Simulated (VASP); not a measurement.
# In2O3: what each functional gives, and what it costs

How far up the ladder of functionals must one climb to get the gap of In2O3 right? The levels: LDA, r2SCAN, TB-mBJ, BLYP, SCAN, HSE06, LDA + SOC and TB-mBJ + SOC. LASPH is on for some levels and off for others; the table marks which. The start is a cell from a database of measured crystal structures.

Method: LDA; plane waves and PAW (In_d, O), in the first sound run; inputs show where later runs differ, in VASP 6.6.1.

**What experiment says.**

“Fabrication and performance enhancement of an In2O3/BiVO4 heterojunction for N-butanol gas sensing applications” (2024, pmc:11650617) reports for In2O3, rhombohedral (corundum-type), from the matched diffraction card and hexagonal indexing, by UV-visible absorption, Tauc-type extrapolation (hydrothermally grown microspheres, annealed at 400 C): band gap (optical gap from linear extrapolation of the absorption edge) 3.08 eV [Tauc-type extrapolation of powder absorption edge; transition type (direct or indirect) …].

Report form: the programs' logs are mostly left out.

### Step 1. Starting point

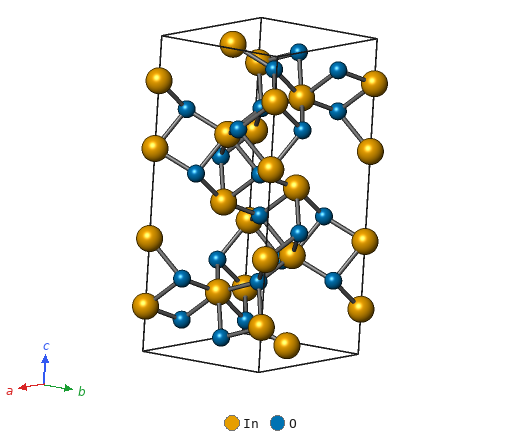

Start, viewed from a free direction; indium orange, oxygen blue. This picture shows the conventional cell, with its axes. Some periodic images of atoms are drawn too.

### Step 2. Bands with LDA, k 3×3×3

Levels along the symmetry lines show where the bands peak and cross; KPOINTS_OPT computes them in the converged potential. LDA, the lowest rung, knows the local density alone.

Contents of INCAR:

```
SYSTEM = In2O3
PREC = Accurate
ENCUT = 520
EDIFF = 1E-06
NELM = 100
ISMEAR = 0
SIGMA = 0.02
LREAL = .FALSE.
ALGO = Normal
GGA = CA
NBANDS = 68
LORBIT = 11
LWAVE = .FALSE.
LCHARG = .FALSE.
KPAR = 2
NCORE = 4
```

Contents of POSCAR:

```
In2O3
1.0
    2.7435000000      1.5839604635      4.8366666667
   -2.7435000000      1.5839604635      4.8366666667
    0.0000000000     -3.1679209270      4.8366666667
In O
4 6
Direct
    0.3573100000      0.3573100000      0.3573100000
    0.1426900000      0.1426900000      0.1426900000
    0.6426900000      0.6426900000      0.6426900000
    0.8573100000      0.8573100000      0.8573100000
    0.5480000000      0.9520000000      0.2500000000
    0.2500000000      0.5480000000      0.9520000000
    0.9520000000      0.2500000000      0.5480000000
    0.4520000000      0.0480000000      0.7500000000
    0.7500000000      0.4520000000      0.0480000000
    0.0480000000      0.7500000000      0.4520000000
```

Contents of KPOINTS:

```
Automatic mesh
0
Gamma
3 3 3
0 0 0
```

Contents of KPOINTS_OPT:

```
Line mode
12
Line-mode
Reciprocal
  0.00000000   0.00000000   0.00000000 GAMMA
  0.50000000   0.00000000   0.00000000 L

  0.50000000   0.00000000   0.00000000 L
  0.50000000   0.23816651  -0.23816651 B1

  0.76183349   0.50000000   0.23816651 B
  0.50000000   0.50000000   0.50000000 Z

  0.50000000   0.50000000   0.50000000 Z
  0.00000000   0.00000000   0.00000000 GAMMA

  0.00000000   0.00000000   0.00000000 GAMMA
  0.36908326   0.00000000  -0.36908326 X

  0.63091674   0.36908326   0.00000000 Q
  0.50000000   0.50000000   0.00000000 F

  0.50000000   0.50000000   0.00000000 F
  0.63091674   0.63091674   0.23816651 P1

  0.63091674   0.63091674   0.23816651 P1
  0.50000000   0.50000000   0.50000000 Z

  0.50000000   0.00000000   0.00000000 L
  0.76183349   0.36908326   0.36908326 P
```

PAW data sets: In_d and O (PBE family, release 64).

Started as:

```
$ mpirun -np 8 vasp_std
```

Run time: 2.2 min. Hardware: 8 MPI ranks of AMD EPYC 7R43, shared host; peak memory 1.4 GiB; 15 min of CPU time.

Spin-orbit coupling is off here; with elements this heavy it splits and shifts levels by tenths of an eV or more. The PAW data sets were made with PBE, though LDA sets exist; this is a small mismatch. At this level the cell is under a tension of 2.4 GPa, so at these settings it is away from equilibrium.

This step gave:

* SCF cycles: 14
* electrons: 88
* bands: 68
* irreducible k-points: 6
* symmetry operations: 12
* free energy (TOTEN): -63.8894 eV
* Fermi energy: 5.438 eV
* pressure: -2.359 GPa
* metallic: no
* least gap on mesh and path: 1.198 eV
* least direct gap on mesh and path: 1.244 eV
* valence top at k: 0.3182, 0, 0
* conduction bottom at k: 0, 0, 0
* least direct gap at k: 0, 0, 0

Electronic bands along the path, in eV, zero at the valence-band top; v1 is the highest filled band, c1 the lowest empty one:

| point | v4 | v3 | v2 | v1 | c1 | c2 | c3 | c4 |
| --- | --- | --- | --- | --- | --- | --- | --- | --- |
| Γ | -0.28 | -0.28 | -0.05 | -0.05 | 1.20 | 5.40 | 6.10 | 7.17 |
| L | -0.78 | -0.78 | -0.07 | -0.07 | 4.87 | 4.87 | 5.74 | 5.74 |
| B1 | -0.36 | -0.36 | -0.16 | -0.16 | 5.47 | 5.47 | 5.80 | 5.80 |
| jump to B | -0.36 | -0.36 | -0.16 | -0.16 | 5.47 | 5.47 | 5.80 | 5.80 |
| Z | -0.20 | -0.20 | -0.20 | -0.20 | 4.32 | 4.32 | 7.03 | 7.03 |
| Γ | -0.28 | -0.28 | -0.05 | -0.05 | 1.20 | 5.40 | 6.10 | 7.17 |
| X | -0.46 | -0.27 | -0.22 | -0.07 | 5.19 | 5.41 | 5.63 | 6.09 |
| jump to Q | -0.46 | -0.27 | -0.22 | -0.07 | 5.19 | 5.41 | 5.63 | 6.09 |
| F | -0.56 | -0.35 | -0.09 | -0.04 | 5.10 | 5.41 | 6.35 | 6.44 |
| P1 | -0.40 | -0.39 | -0.32 | -0.11 | 5.36 | 5.53 | 5.64 | 6.48 |
| Z | -0.20 | -0.20 | -0.20 | -0.20 | 4.32 | 4.32 | 7.03 | 7.03 |
| jump to L | -0.78 | -0.78 | -0.07 | -0.07 | 4.87 | 4.87 | 5.74 | 5.74 |
| P | -0.40 | -0.39 | -0.32 | -0.11 | 5.36 | 5.53 | 5.64 | 6.48 |

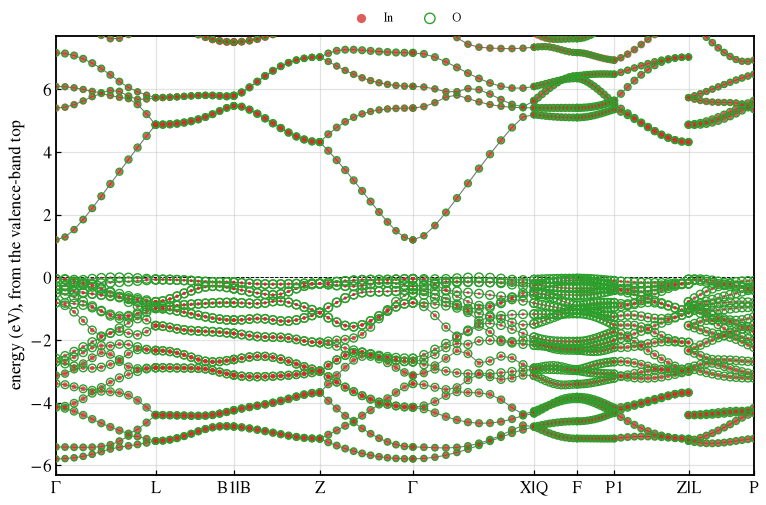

Electronic bands along the path; dots are coloured as in the legend, and their area grows with the weight.

Force by atom:

| atom | x (eV/Å) | y (eV/Å) | z (eV/Å) | size |
| --- | --- | --- | --- | --- |
| In1 | 0.000 | 0.000 | -0.101 | 0.101 |
| In2 | 0.000 | 0.000 | 0.101 | 0.101 |
| In3 | 0.000 | 0.000 | 0.101 | 0.101 |
| In4 | 0.000 | 0.000 | -0.101 | 0.101 |
| O5 | -0.175 | 0.000 | 0.000 | 0.175 |
| O6 | 0.088 | -0.152 | 0.000 | 0.175 |
| O7 | 0.088 | 0.152 | 0.000 | 0.175 |
| O8 | 0.175 | 0.000 | 0.000 | 0.175 |
| O9 | -0.088 | 0.152 | 0.000 | 0.175 |
| O10 | -0.088 | -0.152 | 0.000 | 0.175 |

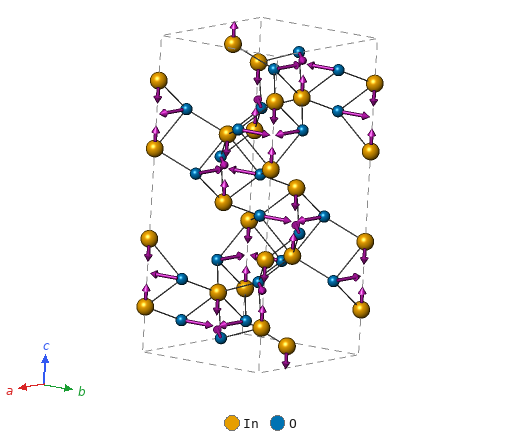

Force as arrows, the longest 0.175 eV/Å. Some periodic images of atoms are drawn too.

The gap is 1.20 eV, indirect.

### Step 3. Bands with r2SCAN, k 3×3×3

This step: r2SCAN; plane waves and PAW (In_d, O) (VASP 6.6.1).

r2SCAN adds the kinetic-energy density, costs more than a GGA and is run with LASPH.

Edit INCAR of step 2 so:

```diff
@@ -9,3 +9,4 @@
 ALGO = Normal
-GGA = CA
+METAGGA = R2SCAN
+LASPH = .TRUE.
 NBANDS = 68
```

POSCAR is that of step 2.

KPOINTS is that of step 2.

KPOINTS_OPT is that of step 2.

Started as:

```
$ mpirun -np 8 vasp_std
```

Run time: 7.6 min. Hardware: 8 MPI ranks; peak memory 1.5 GiB.

The PAW data sets were made with PBE, which is usual practice but a small mismatch for other functionals. At this level the cell is under a pressure of 3.1 GPa, so at these settings it is away from equilibrium.

This step gave:

```
SCF cycles                        : 15
free energy (TOTEN)               : -144.4281 eV
Fermi energy                      : 5.376 eV
pressure                          : 3.132 GPa
least gap on mesh and path        : 1.891 eV
least direct gap on mesh and path : 1.922 eV
valence top at k                  : 0.2013, 0, -0.2013
```

Electronic bands along the path, in eV, zero at the valence-band top; v1 is the highest filled band, c1 the lowest empty one:

| point | v4 | v3 | v2 | v1 | c1 | c2 | c3 | c4 |
| --- | --- | --- | --- | --- | --- | --- | --- | --- |
| Γ | -0.27 | -0.27 | -0.03 | -0.03 | 1.89 | 6.28 | 7.08 | 8.05 |
| L | -0.74 | -0.74 | -0.07 | -0.07 | 5.62 | 5.62 | 6.65 | 6.65 |
| B1 | -0.35 | -0.35 | -0.15 | -0.15 | 6.30 | 6.30 | 6.61 | 6.61 |
| jump to B | -0.35 | -0.35 | -0.15 | -0.15 | 6.30 | 6.30 | 6.61 | 6.61 |
| Z | -0.19 | -0.19 | -0.19 | -0.19 | 5.04 | 5.04 | 8.01 | 8.01 |
| Γ | -0.27 | -0.27 | -0.03 | -0.03 | 1.89 | 6.28 | 7.08 | 8.05 |
| X | -0.46 | -0.26 | -0.20 | -0.07 | 6.01 | 6.22 | 6.43 | 6.99 |
| jump to Q | -0.46 | -0.26 | -0.20 | -0.07 | 6.01 | 6.22 | 6.43 | 6.99 |
| F | -0.57 | -0.33 | -0.08 | -0.04 | 5.90 | 6.19 | 7.24 | 7.30 |
| P1 | -0.40 | -0.37 | -0.31 | -0.10 | 6.18 | 6.32 | 6.44 | 7.38 |
| Z | -0.19 | -0.19 | -0.19 | -0.19 | 5.04 | 5.04 | 8.01 | 8.01 |
| jump to L | -0.74 | -0.74 | -0.07 | -0.07 | 5.62 | 5.62 | 6.65 | 6.65 |
| P | -0.40 | -0.37 | -0.31 | -0.10 | 6.18 | 6.32 | 6.44 | 7.38 |

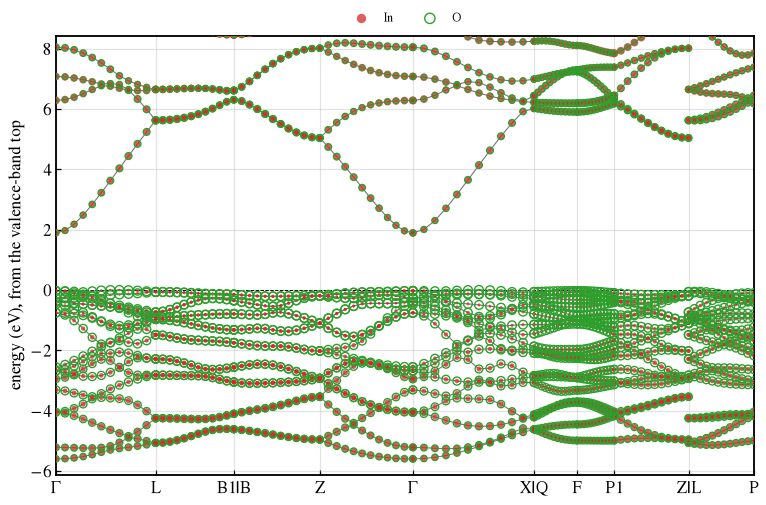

Electronic bands along the path; dots are coloured as in the legend, and their area grows with the weight.

Force by atom:

| atom | x (eV/Å) | y (eV/Å) | z (eV/Å) | size |
| --- | --- | --- | --- | --- |
| In1 | 0.000 | 0.000 | -0.066 | 0.066 |
| In2 | 0.000 | 0.000 | 0.066 | 0.066 |
| In3 | 0.000 | 0.000 | 0.066 | 0.066 |
| In4 | 0.000 | 0.000 | -0.066 | 0.066 |
| O5 | -0.127 | 0.000 | 0.000 | 0.127 |
| O6 | 0.063 | -0.110 | 0.000 | 0.127 |
| O7 | 0.063 | 0.110 | 0.000 | 0.127 |
| O8 | 0.127 | 0.000 | 0.000 | 0.127 |
| O9 | -0.063 | 0.110 | 0.000 | 0.127 |
| O10 | -0.063 | -0.110 | 0.000 | 0.127 |

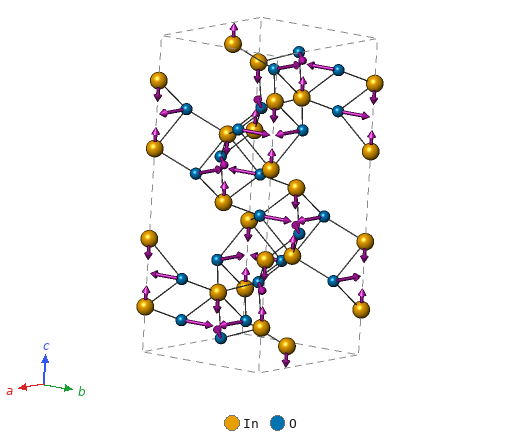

Force as arrows, the longest 0.127 eV/Å. Some periodic images of atoms are drawn too.

The gap is 1.89 eV, indirect. Against LDA that is +0.69 eV; this run took 3.5 times the core time.

### Step 4. Bands with TB-mBJ, k 3×3×3

This step: TB-mBJ; plane waves and PAW (In_d, O) (VASP 6.6.1).

TB-mBJ is a local potential fitted to gaps: it costs far less than a hybrid but gives no energy.

Edit INCAR of step 3 so:

```diff
@@ -4,3 +4,3 @@
 EDIFF = 1E-06
-NELM = 100
+NELM = 150
 ISMEAR = 0
@@ -9,3 +9,3 @@
 ALGO = Normal
-METAGGA = R2SCAN
+METAGGA = MBJ
 LASPH = .TRUE.
```

POSCAR is that of step 3.

KPOINTS is that of step 3.

KPOINTS_OPT is that of step 3.

Started as:

```
$ mpirun -np 8 vasp_std
```

Wall time 4.3 min (8 MPI ranks); peak memory 1.7 GiB; 30 min of CPU time.

This functional is a potential without an energy, so its energies, forces and stress mean nothing and are not read.

Electronic bands along the path, in eV, zero at the valence-band top; v1 is the highest filled band, c1 the lowest empty one:

| point | v4 | v3 | v2 | v1 | c1 | c2 | c3 | c4 |
| --- | --- | --- | --- | --- | --- | --- | --- | --- |
| Γ | -0.23 | -0.23 | 0.00 | 0.00 | 3.27 | 7.71 | 8.29 | 9.36 |
| L | -0.60 | -0.60 | -0.06 | -0.06 | 6.69 | 6.69 | 7.93 | 7.93 |
| B1 | -0.30 | -0.30 | -0.12 | -0.12 | 7.42 | 7.42 | 7.77 | 7.77 |
| jump to B | -0.30 | -0.30 | -0.12 | -0.12 | 7.42 | 7.42 | 7.77 | 7.77 |
| Z | -0.17 | -0.17 | -0.17 | -0.17 | 6.17 | 6.17 | 9.16 | 9.16 |
| Γ | -0.23 | -0.23 | 0.00 | 0.00 | 3.27 | 7.71 | 8.29 | 9.36 |
| X | -0.41 | -0.22 | -0.15 | -0.05 | 7.11 | 7.39 | 7.57 | 8.16 |
| jump to Q | -0.41 | -0.22 | -0.15 | -0.05 | 7.11 | 7.39 | 7.57 | 8.16 |
| F | -0.49 | -0.26 | -0.05 | -0.02 | 6.96 | 7.31 | 8.36 | 8.60 |
| P1 | -0.35 | -0.30 | -0.27 | -0.06 | 7.26 | 7.42 | 7.54 | 8.60 |
| Z | -0.17 | -0.17 | -0.17 | -0.17 | 6.17 | 6.17 | 9.16 | 9.16 |
| jump to L | -0.60 | -0.60 | -0.06 | -0.06 | 6.69 | 6.69 | 7.93 | 7.93 |
| P | -0.35 | -0.30 | -0.27 | -0.06 | 7.26 | 7.42 | 7.54 | 8.60 |

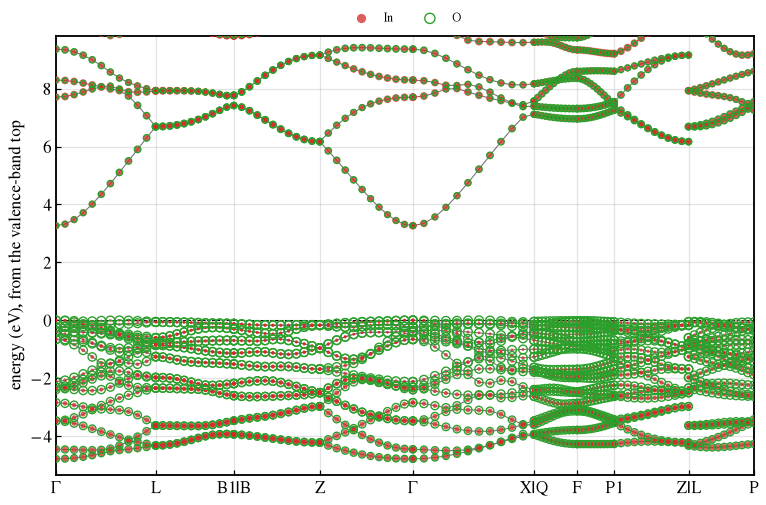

Electronic bands along the path; dots are coloured as in the legend, and their area grows with the weight.

The gap is 3.27 eV, direct at Γ. Against LDA that is +2.07 eV; this run took 2.0 times the core time.

### Step 5. Bands with BLYP, k 3×3×3

This step: BLYP; plane waves and PAW (In_d, O) (VASP 6.6.1).

BLYP comes from molecular chemistry and underbinds dense solids.

Edit INCAR of step 4 so:

```diff
@@ -4,3 +4,3 @@
 EDIFF = 1E-06
-NELM = 150
+NELM = 100
 ISMEAR = 0
@@ -9,4 +9,7 @@
 ALGO = Normal
-METAGGA = MBJ
-LASPH = .TRUE.
+GGA = B5
+ALDAX = 1
+AGGAX = 1
+AGGAC = 1
+ALDAC = 0
 NBANDS = 68
```

POSCAR is that of step 4.

KPOINTS is that of step 4.

KPOINTS_OPT is that of step 4.

Started as:

```
$ mpirun -np 8 vasp_std
```

Wall time 2.7 min (8 MPI ranks); peak memory 1.5 GiB; 19 min of CPU time.

At this level the cell is under a pressure of 14.5 GPa, so at these settings it is away from equilibrium.

Electronic bands along the path, in eV, zero at the valence-band top; v1 is the highest filled band, c1 the lowest empty one:

| point | v4 | v3 | v2 | v1 | c1 | c2 | c3 | c4 |
| --- | --- | --- | --- | --- | --- | --- | --- | --- |
| Γ | -0.27 | -0.27 | -0.04 | -0.04 | 1.39 | 5.68 | 6.24 | 7.33 |
| L | -0.74 | -0.74 | -0.06 | -0.06 | 5.03 | 5.03 | 5.93 | 5.93 |
| B1 | -0.34 | -0.34 | -0.15 | -0.15 | 5.62 | 5.62 | 5.96 | 5.96 |
| jump to B | -0.34 | -0.34 | -0.15 | -0.15 | 5.62 | 5.62 | 5.96 | 5.96 |
| Z | -0.19 | -0.19 | -0.19 | -0.19 | 4.49 | 4.49 | 7.15 | 7.15 |
| Γ | -0.27 | -0.27 | -0.04 | -0.04 | 1.39 | 5.68 | 6.24 | 7.33 |
| X | -0.44 | -0.26 | -0.20 | -0.07 | 5.35 | 5.58 | 5.81 | 6.23 |
| jump to Q | -0.44 | -0.26 | -0.20 | -0.07 | 5.35 | 5.58 | 5.81 | 6.23 |
| F | -0.54 | -0.33 | -0.08 | -0.04 | 5.25 | 5.55 | 6.47 | 6.61 |
| P1 | -0.38 | -0.37 | -0.31 | -0.10 | 5.50 | 5.67 | 5.79 | 6.63 |
| Z | -0.19 | -0.19 | -0.19 | -0.19 | 4.49 | 4.49 | 7.15 | 7.15 |
| jump to L | -0.74 | -0.74 | -0.06 | -0.06 | 5.03 | 5.03 | 5.93 | 5.93 |
| P | -0.38 | -0.37 | -0.31 | -0.10 | 5.50 | 5.67 | 5.79 | 6.63 |

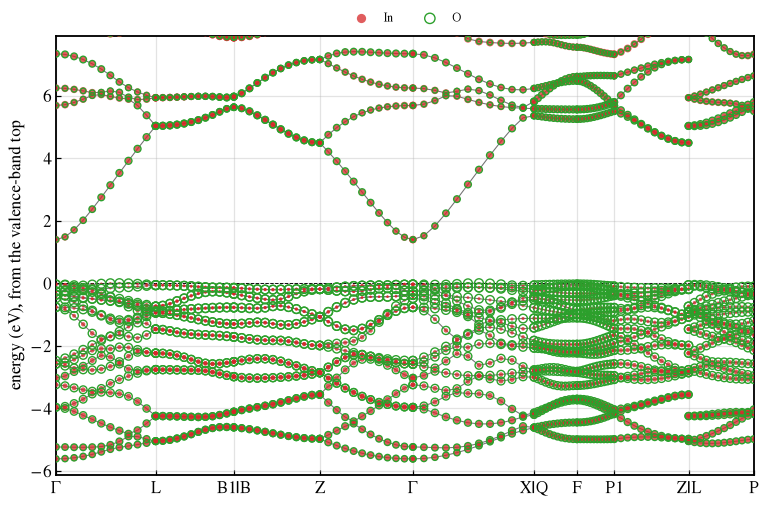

Electronic bands along the path; dots are coloured as in the legend, and their area grows with the weight.

The gap is 1.39 eV, indirect. Against LDA that is +0.20 eV; this run took 1.2 times the core time.

### Step 6. Bands with SCAN, k 3×3×3

This step: SCAN; plane waves and PAW (In_d, O) (VASP 6.6.1).

SCAN adds the kinetic-energy density; it is numerically more delicate than r2SCAN.

Edit INCAR of step 5 so:

```diff
@@ -9,7 +9,4 @@
 ALGO = Normal
-GGA = B5
-ALDAX = 1
-AGGAX = 1
-AGGAC = 1
-ALDAC = 0
+METAGGA = SCAN
+LASPH = .TRUE.
 NBANDS = 68
```

POSCAR is that of step 5.

KPOINTS is that of step 5.

KPOINTS_OPT is that of step 5.

Started as:

```
$ mpirun -np 8 vasp_std
```

Wall time 8.3 min (8 MPI ranks); peak memory 1.4 GiB; 59 min of CPU time.

The electronic bands at the labelled points (eV, zero at the valence-band top; v1 is the highest filled band, c1 the lowest empty one):

| point | v4 | v3 | v2 | v1 | c1 | c2 | c3 | c4 |
| --- | --- | --- | --- | --- | --- | --- | --- | --- |
| Γ | -0.27 | -0.27 | -0.03 | -0.03 | 1.79 | 6.20 | 6.99 | 7.97 |
| L | -0.75 | -0.75 | -0.07 | -0.07 | 5.55 | 5.55 | 6.56 | 6.56 |
| B1 | -0.35 | -0.35 | -0.15 | -0.15 | 6.23 | 6.23 | 6.54 | 6.54 |
| jump to B | -0.35 | -0.35 | -0.15 | -0.15 | 6.23 | 6.23 | 6.54 | 6.54 |
| Z | -0.19 | -0.19 | -0.19 | -0.19 | 4.96 | 4.96 | 7.93 | 7.93 |
| Γ | -0.27 | -0.27 | -0.03 | -0.03 | 1.79 | 6.20 | 6.99 | 7.97 |
| X | -0.46 | -0.26 | -0.21 | -0.07 | 5.93 | 6.14 | 6.36 | 6.91 |
| jump to Q | -0.46 | -0.26 | -0.21 | -0.07 | 5.93 | 6.14 | 6.36 | 6.91 |
| F | -0.56 | -0.33 | -0.08 | -0.04 | 5.82 | 6.11 | 7.16 | 7.23 |
| P1 | -0.40 | -0.38 | -0.32 | -0.10 | 6.10 | 6.24 | 6.37 | 7.31 |
| Z | -0.19 | -0.19 | -0.19 | -0.19 | 4.96 | 4.96 | 7.93 | 7.93 |
| jump to L | -0.75 | -0.75 | -0.07 | -0.07 | 5.55 | 5.55 | 6.56 | 6.56 |
| P | -0.40 | -0.38 | -0.32 | -0.10 | 6.10 | 6.24 | 6.37 | 7.31 |

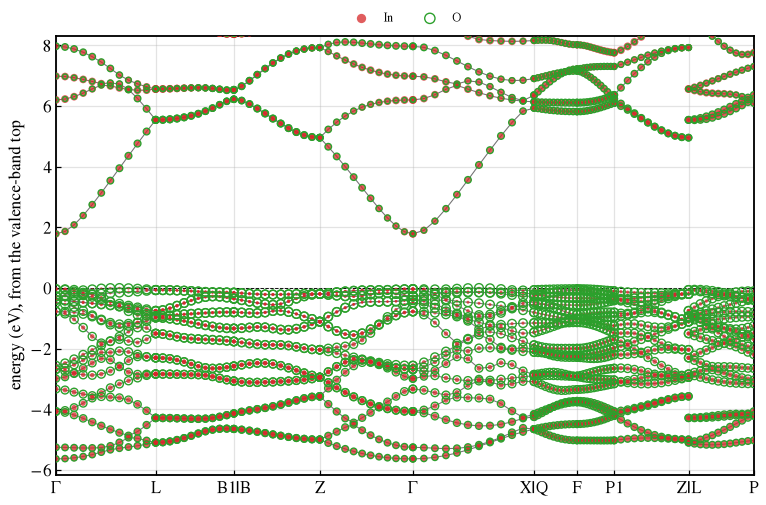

Electronic bands along the path; dots are coloured as in the legend, and their area grows with the weight.

The gap is 1.79 eV, indirect. Against LDA that is +0.59 eV; this run took 3.8 times the core time.

(Part 1 of 2 ends here.)

[Lines on the potential files, build, host, timing and source positions are cut from VASP's logs without a mark.]

[Logs are printed without paths, hosts, clocks, repeated set-up lines and the standing remarks that a program may print on its own settings, such as how far it seeks lower states.]

[Hosts, paths, dates, database ids (printed as entryN), source tags and the programs' standing remarks are cut or masked in the printed files.]

[A measured line is paired with the nearest computed mode of its activity, which favours agreement.]

[In band tables of VASP the shares of atoms and orbitals are scaled to a sum of 1 inside the atoms' spheres.]
